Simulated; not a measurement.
# TiO2: magnetic states

Aim, for TiO2: make a base run at the listed cell, then find which magnetic order is lowest, then follow the energy without spin against volume.

Computed with an electronic-structure code (DFT r2SCAN+U, scalar-relativistic, plane waves, PAW, unless a step's input says otherwise).

### Step 1. Starting point

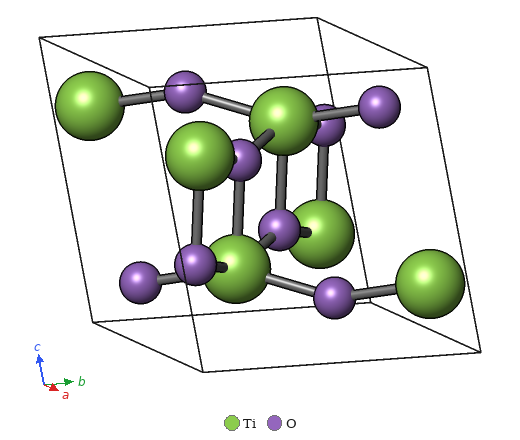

The starting structure, seen slightly off an axis (titanium green, oxygen purple). The cell drawn here is the conventional one.

Cell or atoms stand a little off a more symmetric structure (I4_1/amd at a tolerance of 0.3 Å), so results at this geometry aren't those of that ideal crystal.

As a file:

```cif
data_structure
_symmetry_space_group_name_H-M 'C2/c'
_symmetry_Int_Tables_number 15
_cell_length_a 5.4121
_cell_length_b 5.4133
_cell_length_c 5.4720
_cell_angle_alpha 90.000
_cell_angle_beta 118.768
_cell_angle_gamma 90.000
_cell_volume 140.53
loop_
_atom_site_label
_atom_site_type_symbol
_atom_site_symmetry_multiplicity
_atom_site_Wyckoff_symbol
_atom_site_fract_x
_atom_site_fract_y
_atom_site_fract_z
_atom_site_occupancy
Ti1 Ti 4 e 0.50000 0.36589 0.25000 1
O1 O 8 f 0.20999 0.87877 0.66715 1
```

Source of the structure: the Materials Project (structure only). It is taken as it stands there.

### Step 2. Probe: one point at the start

input.yaml reads:

```yaml
crystal:
  lattice:
    - [2.706034, -2.706655, 0.0]
    - [2.706034, 2.706655, 0.0]
    - [-2.633531, 0.0, 4.796637]
  atoms:
    - { symbol: Ti, position: [0.13411, 0.86589, 0.25], spin: 1.0 }
    - { symbol: Ti, position: [0.86589, 0.13411, 0.75], spin: 1.0 }
    - { symbol: O, position: [0.331221, 0.088755, 0.667149] }
    - { symbol: O, position: [0.668779, 0.911245, 0.332851] }
    - { symbol: O, position: [0.911245, 0.668779, 0.832851] }
    - { symbol: O, position: [0.088755, 0.331221, 0.167149] }
basis:
  ecutwfc: 500
kpoints:
  mp_grid: { grid: [6, 6, 4] }
hamiltonian:
  xc: r2scan
  hubbard: { sites: [{ species: Ti, l: d, u_eff: 4.0 }] }
scf:
  occupations: { method: gaussian, width: 0.1 }
output:
  forces: true
  stress: true
  eigenvalues: true
  populations: true
magnetization:
  spin_polarized: true
```

Command:

```sh
$ dft run input.yaml --threads 1 --pin off --max-ram 2560MiB --backend cpu --events-out ev --progress --plain --runs-dir out
```

What it wrote:

```text
Warning: RAYON_NUM_THREADS=1 ignored (pool sized by the plan → 1); use --threads N
Ti: projections on atomic orbitals take those of the free atom [Ne] 3s2 3p6 3d2 4s2, of charge +0.00 (hamiltonian.pseudopotentials.projection_atoms); the dataset's partial waves leave at most 4.1e-7 of an orbital's norm unspanned inside its sphere
O: projections on atomic orbitals take those of the free atom [He] 2s2 2p4, of charge +0.00 (hamiltonian.pseudopotentials.projection_atoms); the dataset's partial waves leave at most 1.9e-8 of an orbital's norm unspanned inside its sphere
Engine: dft, x86_64-unknown-linux-gnu
Pseudopotentials: kind: paw
Pseudopotential: Ti, paw, valence charge 12, recommended cutoff 500 eV (meta_gga), Ti.paw
Pseudopotential: O, paw, valence charge 6, recommended cutoff 500 eV (meta_gga), O.paw
Functional definition: r2SCAN
  parameter k0 = 0.174
  parameter k1 = 0.065
  parameter a1 = 4.9479
  exchange = r2scan_x(k0 = k0, k1 = k1, a1 = a1)
  correlation = r2scan_c
Crystal: 6 atoms, lattice volume = 70.264 Å³
Basis set: ecut = 500 eV, 1741 PW (Γ), exchange–correlation on 120×120×160 points (64 copies of the dense FFT grid, shifted against one another)
Bands: 31, of which v1, the nominal top of the filled ones, is band 24 counted from 1 (23 counted from 0)
Symmetry: 4 space group operations
Space group: C2/c (ITA 15), of the structure as read, at distance tolerance 4.1e-5 Å
Magnetic group: BNS 15.85 (UNI 92), of the structure as read, at distance tolerance 4.1e-5 Å
k-points: 47 of 144
Non-local potential: Ti, projectors of the file, l = 0: 3, l = 1: 2, l = 2: 3, l = 3: 1
Non-local potential: O, projectors of the file, l = 0: 2, l = 1: 2, l = 2: 1
PAW form: soft (Blöchl's): semilocal exchange-correlation on the pseudo side does not see the compensation charge
PAW frozen core: Ti, regenerated for the run's functional (the file was generated under x = pbe(κ = 0.804, μ = 0.2195149727645171), c = pbe(β = 0.06672455060314922))
PAW frozen core: O, regenerated for the run's functional (the file was generated under x = pbe(κ = 0.804, μ = 0.2195149727645171), c = pbe(β = 0.06672455060314922))
PAW one-centre angular grid: Ti, 590 points (default); XC on 160 Gauss nodes
PAW one-centre angular grid: O, 302 points (default); XC on 160 Gauss nodes
Initial density: superposition of atomic densities (chi_scale 0.1, normalization cell, long waves kept (reshape's long-wave potential 0.00 eV rms))
Starting moments: Σ|m| = 2 μB on 2 of 6 sites
Initial wavefunctions: pseudopotential atomic-orbital guess
Functional: x = r2scan, c = r2scan; τ floored in thin density (d = 2e-4 eV/Å³)
SCF iter   1: F=—  HF=-7286.140645 eV  |F-HF|=—  |Δ(HF+E_count)|=         —  Δρ=7.19e-2 (↑7.19e-2 ↓5.67e-2)  dr2=7.66e0  dr2_τ=3.09e-1  dr2_m=1.09e0  M=0.000 μB ∫|m|=0.688 μB  β_m=0.30  ethr=3.10e-3  ⟨swp⟩=5.1  Hψ=11870  notcnv=0
preconditioner: auto → Resta (q_TF=auto, 2.560 Å⁻¹)  ε∞=5.5  [insulator: Δε(μ)=3.285 eV  Ē_g=11.811 eV  σ=0.100 eV  W_gap=1.00  n_scr=18 (ndim 8)  ℏωp=25.1 eV  f_vac=0.000  D(μ)=0.00/eV (n_scr^D=0)  ε∞_Penn≈5.5]
spin=Collinear: Resta preconditioning applied to the charge; magnetization (m = ρ↑ − ρ↓) channel mixes plain (no charge-response kernel on spin).
SCF iter   2: F=—  HF=-7285.488381 eV  |F-HF|=—  |Δ(HF+E_count)|=   6.52e-1  Δρ=3.85e-2 (↑3.85e-2 ↓3.51e-2)  dr2=1.49e0  dr2_τ=4.35e-2  dr2_m=5.17e-1  M=0.000 μB ∫|m|=0.746 μB  β_m=0.30  ethr=3.10e-3  ⟨swp⟩=2.4  Hψ=5730  notcnv=0  defer=98  κ⁻¹=1.0e0(r=1)
SCF iter   3: F=—  HF=-7285.774799 eV  |F-HF|=—  |Δ(HF+E_count)|=   2.86e-1  Δρ=2.73e-2 (↑2.35e-2 ↓2.73e-2)  dr2=4.40e-1  dr2_τ=2.00e-2  dr2_m=2.64e-1  M=0.000 μB ∫|m|=0.697 μB  β_m=0.30  ethr=3.10e-3  ⟨swp⟩=2.0  Hψ=4481  notcnv=0  defer=98  κ⁻¹=7.9e-3(r=2)
SCF iter   4: F=—  HF=-7285.977824 eV  |F-HF|=—  |Δ(HF+E_count)|=   2.03e-1  Δρ=1.90e-2 (↑1.90e-2 ↓1.40e-2)  dr2=8.05e-2  dr2_τ=4.63e-3  dr2_m=1.62e-1  M=0.000 μB ∫|m|=0.542 μB  β_m=0.30  ethr=9.17e-4  ⟨swp⟩=2.5  Hψ=4678  notcnv=0  defer=98  κ⁻¹=1.8e-3(r=3)
SCF iter   5: F=—  HF=-7286.039352 eV  |F-HF|=—  |Δ(HF+E_count)|=   6.15e-2  Δρ=1.22e-2 (↑1.22e-2 ↓1.21e-2)  dr2=1.04e-2  dr2_τ=2.33e-3  dr2_m=9.12e-2  M=0.000 μB ∫|m|=0.476 μB  β_m=0.30  ethr=1.68e-4  ⟨swp⟩=2.4  Hψ=5631  notcnv=0  defer=109  κ⁻¹=1.6e-4(r=4)
SCF iter   6: F=—  HF=-7286.086787 eV  |F-HF|=—  |Δ(HF+E_count)|=   4.74e-2  Δρ=9.30e-3 (↑9.30e-3 ↓9.29e-3)  dr2=1.16e-3  dr2_τ=1.10e-3  dr2_m=5.51e-2  M=0.000 μB ∫|m|=0.403 μB  β_m=0.30  ethr=2.17e-5  ⟨swp⟩=2.1  Hψ=4689  notcnv=0  defer=109  κ⁻¹=3.3e-6(r=5)
SCF iter   7: F=—  HF=-7286.111724 eV  |F-HF|=—  |Δ(HF+E_count)|=   2.49e-2  Δρ=7.55e-3 (↑6.97e-3 ↓7.55e-3)  dr2=5.04e-4  dr2_τ=6.47e-4  dr2_m=3.38e-2  M=0.000 μB ∫|m|=0.344 μB  β_m=0.30  ethr=2.43e-6  ⟨swp⟩=3.1  Hψ=5911  notcnv=0  defer=109
Mixer restart at iter 7: flushing history
spin-set hold released at iteration 7 (site moments contracting): the magnetisation degrees of freedom join the quasi-Newton model from the next iteration; the mixer history was flushed
SCF iter   8: F=—  HF=-7286.126953 eV  |F-HF|=—  |Δ(HF+E_count)|=   1.52e-2  Δρ=5.90e-3 (↑5.67e-3 ↓5.90e-3)  dr2=2.01e-4  dr2_τ=3.99e-4  dr2_m=2.15e-2  M=0.000 μB ∫|m|=0.293 μB  β_m=0.30  ethr=1.05e-6  ⟨swp⟩=2.0  Hψ=4651  notcnv=0  defer=109  κ⁻¹=1.0e0(r=1)
SCF iter   9: F=—  HF=-7286.152396 eV  |F-HF|=—  |Δ(HF+E_count)|=   2.54e-2  Δρ=2.04e-3 (↑1.96e-3 ↓2.04e-3)  dr2=6.00e-5  dr2_τ=5.41e-5  dr2_m=2.52e-3  M=0.000 μB ∫|m|=0.114 μB  β_m=0.30  ethr=4.18e-7  ⟨swp⟩=3.4  Hψ=6744  notcnv=0  defer=109  κ⁻¹=2.4e-3(r=2)
SCF iter  10: F=—  HF=-7286.154026 eV  |F-HF|=—  |Δ(HF+E_count)|=   1.63e-3  Δρ=1.33e-3 (↑1.30e-3 ↓1.33e-3)  dr2=1.52e-5  dr2_τ=2.68e-5  dr2_m=1.10e-3  M=0.000 μB ∫|m|=0.073 μB  β_m=0.30  ethr=1.25e-7  ⟨swp⟩=3.1  Hψ=6027  notcnv=0  defer=109  κ⁻¹=2.0e-3(r=3)
SCF iter  11: F=—  HF=-7286.155197 eV  |F-HF|=—  |Δ(HF+E_count)|=   1.17e-3  Δρ=2.40e-4 (↑2.40e-4 ↓1.57e-4)  dr2=1.06e-5  dr2_τ=1.02e-6  dr2_m=1.81e-5  M=0.000 μB ∫|m|=0.010 μB  β_m=0.30  ethr=3.17e-8  ⟨swp⟩=3.9  Hψ=6886  notcnv=0  defer=109  κ⁻¹=2.9e-4(r=4)
SCF iter  12: F=—  HF=-7286.155223 eV  |F-HF|=—  |Δ(HF+E_count)|=   2.67e-5  Δρ=1.37e-4 (↑1.37e-4 ↓9.75e-5)  dr2=4.03e-6  dr2_τ=2.75e-7  dr2_m=5.32e-6  M=0.000 μB ∫|m|=0.004 μB  β_m=0.30  ethr=2.21e-8  ⟨swp⟩=2.3  Hψ=4977  notcnv=0  defer=109  κ⁻¹=8.1e-5(r=5)
SCF iter  13: F=—  HF=-7286.155238 eV  |F-HF|=—  |Δ(HF+E_count)|=   1.50e-5  Δρ=3.18e-5 (↑2.82e-5 ↓3.18e-5)  dr2=6.01e-7  dr2_τ=1.87e-8  dr2_m=2.21e-7  M=0.000 μB ∫|m|=0.001 μB  β_m=0.30  ethr=8.40e-9  ⟨swp⟩=2.7  Hψ=5496  notcnv=0  defer=109  κ⁻¹=2.3e-6(r=6)
iter 14 did not close the SCF: its close was put off for a magnetic moment that had not settled (scf_convergence_deferred on its scf_iter line)
SCF iter  14: F=-7286.155239 eV  HF=-7286.155239 eV  |F-HF|=8.00e-9  |Δ(HF+E_count)|=   4.99e-7  Δρ=9.80e-6 (↑9.80e-6 ↓5.42e-6)  dr2=7.17e-8  dr2_τ=1.76e-9  dr2_m=2.05e-8  M=0.000 μB ∫|m|=0.000 μB  β_m=0.30  ethr=2.08e-10  ⟨swp⟩=8.8  Hψ=13690  notcnv=0  κ⁻¹=2.8e-7(r=7)
iter 15 did not close the SCF: its close was put off for a magnetic moment that had not settled (scf_convergence_deferred on its scf_iter line)
SCF iter  15: F=-7286.155239 eV  HF=-7286.155239 eV  |F-HF|=1.38e-8  |Δ(HF+E_count)|=   4.06e-8  Δρ=3.45e-6 (↑3.45e-6 ↓3.01e-6)  dr2=9.44e-9  dr2_τ=3.02e-10  dr2_m=2.90e-9  M=0.000 μB ∫|m|=0.000 μB  β_m=0.30  ethr=1.49e-10  ⟨swp⟩=2.1  Hψ=9076  notcnv=0  κ⁻¹=7.9e-8(r=8)
iter 16 did not close the SCF: its close was put off for a magnetic moment that had not settled (scf_convergence_deferred on its scf_iter line)
SCF iter  16: F=-7286.155239 eV  HF=-7286.155239 eV  |F-HF|=3.00e-9  |Δ(HF+E_count)|=   1.63e-8  Δρ=2.49e-6 (↑2.49e-6 ↓1.14e-6)  dr2=5.53e-9  dr2_τ=1.52e-10  dr2_m=8.35e-10  M=0.000 μB ∫|m|=0.000 μB  β_m=0.30  ethr=1.97e-11  ⟨swp⟩=1.7  Hψ=8717  notcnv=0  κ⁻¹=5.9e-8(r=8)
SCF iter  17: F=-7286.155239 eV  HF=-7286.155239 eV  |F-HF|=1.36e-10  |Δ(HF+E_count)|=  4.69e-10  Δρ=3.62e-7 (↑3.24e-7 ↓3.62e-7)  dr2=2.11e-10  dr2_τ=3.35e-12  dr2_m=1.45e-11  M=0.000 μB ∫|m|=0.000 μB  ethr=1.15e-11  ⟨swp⟩=1.5  Hψ=7542  notcnv=0
SCF 1 converged in 17 iterations: F = -7286.155239 eV  dr2 = 2.11e-10
WARN: the starting moments were not kept: the SCF closed with an absolute magnetisation of 4.4e-6 μB, where they sum to 2 μB in size (2 sites). That is at most 0.1 of that sum. Measured as dr2_m measures the in/out step, that magnetisation stands 3.3e-12 eV from none, at or under the dr2_threshold of 1.0e-7 eV: it is no larger than a step whose dr2_m would equal this threshold. The system may hold no moment; this SCF shows only that its start led to no more than that. To try another start: raise the starting moments (crystal.atoms[].spin, magnetization.per_species, magnetization.initial_magnetization, or on a non-collinear deck that types none of these the spinor_matrix: blocks that start its atoms; where the total moment is fixed, keep their sum and leave initial_magnetization as it is; typed ones take the place of any that the run laid by itself, positive ones on a crystal's lanthanoids without a Hubbard term where scf.initial_density.shell_occupations: [] is typed) or, if the notice of its spin-set hold's release reads "site moments contracting" or "site moments show no strong build", lengthen the hold (scf.mixing.spin_hold: { on: { confirm: 4 } }). Each may lead to a state that holds a moment. A second SCF, from the converged charge density, with the starting moments and any scf.initial_density.shell_occupations laid on it anew, would have followed, and was not run: the deck does not ask for one (magnetization.retry_lost_moments is false, the default). To let it run, set magnetization.retry_lost_moments: true and run the deck again, where that key's refused combinations let it; where memory then withholds it, that run's warning says so.
this state was not tested for a lower state beside it, because the mixer in use, unlike msr1, does not test its closes by its own steps (another_mixer; see scf.mixing.algorithm and scf.lower_state_search)
SCF converged after 17 iterations
Magnetization: 0.0000 μB (24.0000 up, 24.0000 down)
Absolute magnetization: 0.0000 μB (∫|ρ↑−ρ↓|, with the PAW one-centre terms)
Spin contamination: 0.0000 ħ² per cell (⟨S²⟩ above its minimum at these occupations)
Per-site moments (μB) at R_I (Å): [(5.265109057807853e-7, 0.7975439500388626), (5.265109058026227e-7, 0.7975439500388626), (-4.809389980734269e-7, 0.7975439500388627), (-4.80938998035968e-7, 0.7975439500388626), (-4.809389980405537e-7, 0.7975439500388626), (-4.809389980331774e-7, 0.7975439500388628)]
Free energy (F): -7286.155239 eV
Harris-Foulkes:  -7286.155239 eV  (|F-HF|=1.36e-10)
Internal energy: -7286.155239 eV  (E = F + TS)
E sigma→0 (E₀):  -7286.155239 eV
Fermi energy:    8.363411 eV
--- Per-component energies (eV) ---
  E_band       = -526.618149
  E_kinetic    = 1247.860275
  E_local      = -3594.941799  (includes V_loc(G=0)·N_el)
  E_nonlocal   = 188.887931
  E_hartree    = 1384.667320
  E_xc         = -482.631511
  E_vxc        = -693.080564  (∫ρ·V_xc dr)
  E_hubbard    = 6.233504  (on-site DFT+U / exact-exchange correction)
  E_vhub       = 4.427610  (the Hubbard potential's part of the band-sum identity)
  E_paw        = -2745.527114  (= ΣΔE_a)
  E_vpaw       = -494.967463  (= ΣTr[D̂ρ^β])
  E_aug_tail   = 0.004495  (compensation charges beyond the density's cutoff)
  E_vtau       = 45.856182  (kinetic-family band-sum trace: ∫τ·v_τ [+ j·A + Jᵃ·Aᵃ] dr)
  E_ewald      = -3290.073663
  E_core_change = -0.634678  (= ΣΔE_core)
  E_smearing   = -0.000000  (= −TS)
  E_closure    = 0.000000  (closes the sum)
  Σ components = -7286.155239   (vs F -7286.155239, Δ=0.00e0)
--- Forces (eV/Å), atoms counted from 1 ---
  atom   1  Ti     0.00000000     0.15923181     0.00000000
  atom   2  Ti     0.00000000    -0.15923181     0.00000000
  atom   3  O     -0.02681244    -0.01220480    -0.25819485
  atom   4  O      0.02681244     0.01220480     0.25819485
  atom   5  O      0.02681244    -0.01220480     0.25819485
  atom   6  O     -0.02681244     0.01220480    -0.25819485
  max |Σ_I F_I| component: 0.00e0 eV/Å
--- Stress (GPa, compression-positive) ---
       -2.914892       0.000000       0.027660
        0.000000      -2.987577       0.000000
        0.027656       0.000000      -3.401336
  P = ⅓ Tr σ = -3.1013 GPa (-31.013 kbar)
--- Band table (eV; the first three rows and the last of 94) ---
  k-point 0 ↑: bands = ["-52.9167", "-52.8644", "-28.2074", "-28.0034", "-28.0026", "-27.9460", "-27.9430", "-27.8716", "-11.7806", "-10.6595", "-10.5939", "-10.2251", "2.9598", "3.1052", "3.1112", "3.3277", "4.7060", "4.8041", "4.8092", "6.0204", "6.0828", "6.0857", "6.3847", "6.3870", "9.8660", "10.5221", "11.4204", "11.4321", "11.5226", "11.5315", "11.8172"]
  k-point 1 ↑: bands = ["-52.9093", "-52.8721", "-28.1603", "-28.0141", "-28.0140", "-27.9403", "-27.9326", "-27.9171", "-11.6115", "-10.8039", "-10.5712", "-10.2998", "3.0928", "3.1145", "3.1410", "3.1523", "4.8552", "4.8660", "5.1277", "5.6820", "5.7664", "5.7680", "6.5860", "6.5872", "9.9570", "10.4205", "11.3757", "11.3897", "11.5891", "11.6094", "11.6799"]
  k-point 2 ↑: bands = ["-52.8908", "-52.8908", "-28.0450", "-28.0450", "-28.0221", "-28.0221", "-27.9242", "-27.9242", "-11.2040", "-11.2040", "-10.4533", "-10.4533", "3.1352", "3.1352", "3.1586", "3.1586", "4.9555", "4.9555", "5.4072", "5.4072", "5.5199", "5.5199", "6.6837", "6.6837", "10.1835", "10.1835", "11.3794", "11.3794", "11.6352", "11.6352", "11.7420"]
  k-point 46 ↓: bands = ["-52.8860", "-52.8860", "-28.1717", "-28.1717", "-28.0418", "-28.0418", "-27.9015", "-27.9015", "-10.4310", "-10.4310", "-10.1599", "-10.1599", "2.4205", "2.4205", "2.6309", "2.6309", "3.2254", "3.2254", "4.2505", "4.2505", "4.8658", "4.8658", "6.8373", "6.8373", "10.9260", "10.9260", "11.3011", "11.3011", "12.0770", "12.0770", "13.4000"]
Occupation matrices written to <dir>
--- Löwdin populations: 6 sites ---
  site symbol       q [e]    m [muB]
     0     Ti     10.3872     0.0000
     1     Ti     10.3872     0.0000
     2      O      6.7578    -0.0000
     3      O      6.7578    -0.0000
     4      O      6.7578    -0.0000
     5      O      6.7578    -0.0000
  spilling = 0.004048 (of n_electrons = 48.000000)
```

Run time: 51 s. Hardware: 1 thread of Intel Xeon Platinum 8375C at 2.90GHz (Ice Lake), shared host; peak memory 0.79 GiB.

Site by site:

```
atom  Löwdin electrons
 Ti1             10.39
 Ti2             10.39
  O3              6.76
  O4              6.76
  O5              6.76
  O6              6.76
```

The Löwdin counts miss 0.19 of the 48 electrons, which the atomic orbitals do not span, so they are no charges.

Read-out: pressure -3.1 GPa, largest force 0.26 eV/Å, gap on this mesh 3.01 eV. By this gap the next run takes a mesh of 6×6×6 and a smearing of 0.02 eV.

### Step 3. The base run, for reference

input.yaml reads:

```yaml
crystal:
  lattice:
    - [2.706034, -2.706655, 0.0]
    - [2.706034, 2.706655, 0.0]
    - [-2.633531, 0.0, 4.796637]
  atoms:
    - { symbol: Ti, position: [0.13411, 0.86589, 0.25] }
    - { symbol: Ti, position: [0.86589, 0.13411, 0.75] }
    - { symbol: O, position: [0.331221, 0.088755, 0.667149] }
    - { symbol: O, position: [0.668779, 0.911245, 0.332851] }
    - { symbol: O, position: [0.911245, 0.668779, 0.832851] }
    - { symbol: O, position: [0.088755, 0.331221, 0.167149] }
basis:
  ecutwfc: 500
kpoints:
  mp_grid: { grid: [6, 6, 6] }
hamiltonian:
  xc: r2scan
  hubbard: { sites: [{ species: Ti, l: d, u_eff: 4.0 }] }
scf:
  occupations: { method: gaussian, width: 0.02 }
output:
  forces: true
  stress: true
  eigenvalues: true
  populations: true
  write_density: true
  write_potential: true
  elf: true
  volumetric_format: npy
```

Command:

```sh
$ dft run input.yaml --threads 1 --pin off --max-ram 2560MiB --backend cpu --events-out ev --progress --plain --runs-dir out
```

What it wrote, shortened:

```text
Warning: RAYON_NUM_THREADS=1 ignored (pool sized by the plan → 1); use --threads N
Ti: projections on atomic orbitals take those of the free atom [Ne] 3s2 3p6 3d2 4s2, of charge +0.00 (hamiltonian.pseudopotentials.projection_atoms); the dataset's partial waves leave at most 4.1e-7 of an orbital's norm unspanned inside its sphere
[...]
       -2.914944       0.000000       0.027650
        0.000000      -2.987591       0.000000
        0.027647       0.000000      -3.401678
  P = ⅓ Tr σ = -3.1014 GPa (-31.014 kbar)
--- Band table (eV; the first three rows and the last of 68) ---
[...]
Occupation matrices written to <dir>
--- Löwdin populations: 6 sites ---
  site symbol       q [e]
     0     Ti     10.3871
     1     Ti     10.3871
     2      O      6.7578
     3      O      6.7578
     4      O      6.7578
     5      O      6.7578
  spilling = 0.004048 (of n_electrons = 48.000000)
```

It took 26 s on 1 thread of Intel Xeon Platinum 8375C at 2.90GHz (Ice Lake), shared host; peak memory 0.77 GiB.

Site by site:

```
atom  Löwdin electrons
 Ti1             10.39
 Ti2             10.39
  O3              6.76
  O4              6.76
  O5              6.76
  O6              6.76
```

The Löwdin counts miss 0.19 of the 48 electrons, which the atomic orbitals do not span, so they are no charges.

The maps below are laid out on this run's own conventional cell (a, b, c = 5.412, 5.413, 5.472 Å).

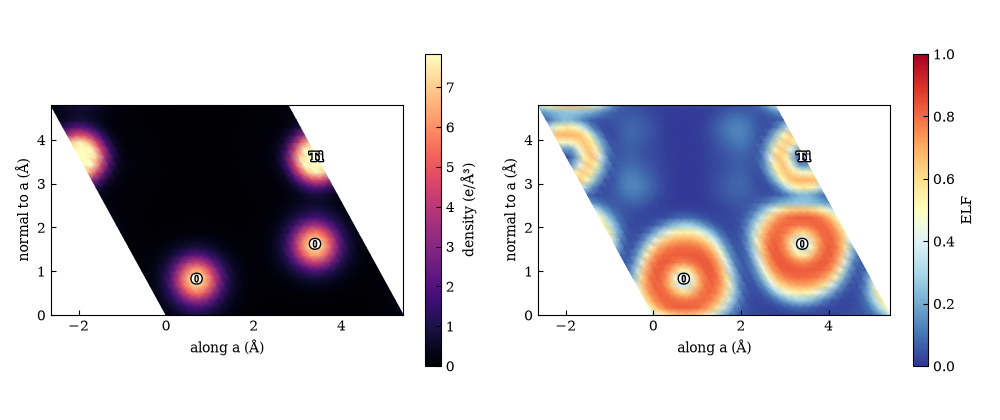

Density (left) and ELF (right) in a lattice plane of the grid's cell (edges 5.41 and 5.47 Å, at 0.121 of the third edge), which holds Ti and O. Only atoms in the plane are labelled; the density scale stops at 7.84 e/Å³. Both are smooth fields of the valence electrons: close to the nuclei they are not physical.

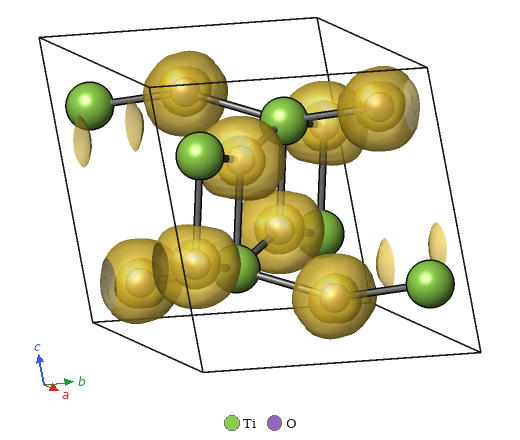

Surface of ELF = 0.78, drawn in one cell.

Maxima of ELF outside the ion cores: 0.84 in the shell around O, 0.6 Å from O.

Read-out: -1214.3592 eV/atom at zero smearing, pressure -3.10 GPa, largest force 0.260 eV/Å and a gap of 3.01 eV on the mesh.

(Part 1 of 3 ends here.)
